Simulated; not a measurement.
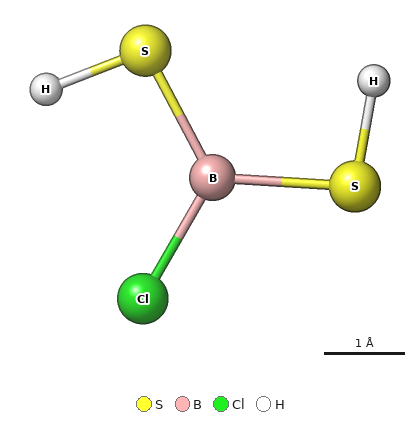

**Figure 1.** The structure as given in the input (ball-and-stick view, seen on its broad side). Bond lengths as drawn: B–Cl 1.76 Å, B–S 1.79 to 1.80 Å and H–S 1.34 Å.

**Single-point calculation of BH₂S₂Cl (charge +1)**

BH₂S₂Cl, charge +1, multiplicity 2, computed with UKS r2SCAN-D4/def2-TZVPP.

The geometry is the cation at the geometry of the neutral molecule. The geometry comes from this level: PBE0-D4/def2-TZVP.

Input file
```yaml
crystal:
  periodic: [false, false, false]
  atoms:
    - {symbol: S, position_ang: [-0.171343, 1.324810, -0.600054]}
    - {symbol: B, position_ang: [-0.129250, -0.364588, 0.006225]}
    - {symbol: S, position_ang: [1.125680, -0.907553, 1.168937]}
    - {symbol: Cl, position_ang: [-1.305650, -1.563576, -0.503952]}
    - {symbol: H, position_ang: [-1.247507, 1.179379, -1.389828]}
    - {symbol: H, position_ang: [1.770271, 0.267427, 1.272573]}
basis:
  gaussian: {orbitals: def2-TZVPP}
total_charge: 1
magnetization: {spin_polarized: true, initial_magnetization: 1}
hamiltonian: {xc: r2scan, dispersion: d4}
```

Machine: 4 threads of Arm Neoverse V1, 23 GiB of memory available, shared host.

Run as:
```bash
dft run in.yaml --threads 4 --pin off --events-out ev --progress --plain --max-ram 10444MiB
```

The program's output
```
Functional definition: r2SCAN
  name "r2SCAN"
  cite "Furness, Kaplan, Ning, Perdew & Sun, J. Phys. Chem. Lett. 11, 8208 (2020) doi:10.1021/acs.jpclett.0c02405"
  cite "Furness, Kaplan, Ning, Perdew & Sun, J. Phys. Chem. Lett. 11, 9248 (2020) doi:10.1021/acs.jpclett.0c03077"
  parent r2scan
  parameter k0 = 0.174
  parameter k1 = 0.065
  parameter a1 = 4.9479
  exchange = r2scan_x(k0 = k0, k1 = k1, a1 = a1)
  correlation = r2scan_c
1149 factors; their error is unknown
mean field evaluation 1: about -34889.1004 eV, gradient 3.1e1 eV
mean field evaluation 2: about -34876.0433 eV, gradient 5.3e1 eV
mean field evaluation 4: about -34893.9445 eV, gradient 4.0e0 eV
mean field evaluation 8: about -34894.0353 eV, gradient 2.1e-1 eV
mean field evaluation 16: about -34894.0166 eV, gradient 1.4e-3 eV
mean field evaluation 32: about -34893.0358 eV, gradient 9.2e0 eV
mean field -34894.01664541 eV, -1282.3314597050 hartree, gradient 1.9e-5 eV, S^2 0.768794; 6 other end points of the search recorded, 0 dependent functions left out
reference -34894.01665685 eV, -1282.3314601253 hartree; 28, 27 occupied and 157, 158 virtual orbitals, 1149 factors
Total energy: -34894.05402057 eV, -1282.3328332168 hartree
```

Results in brief

```tsv
quantity	value
outcome	converged
total energy	−34894.0540 eV
mean-field energy	−34894.0167 eV
dispersion energy	−0.0374 eV
⟨S²⟩	0.769
SCF solution under orbital rotations	stable
wall time	12 s (CPU time 42 s)
peak memory	0.5 GiB
```
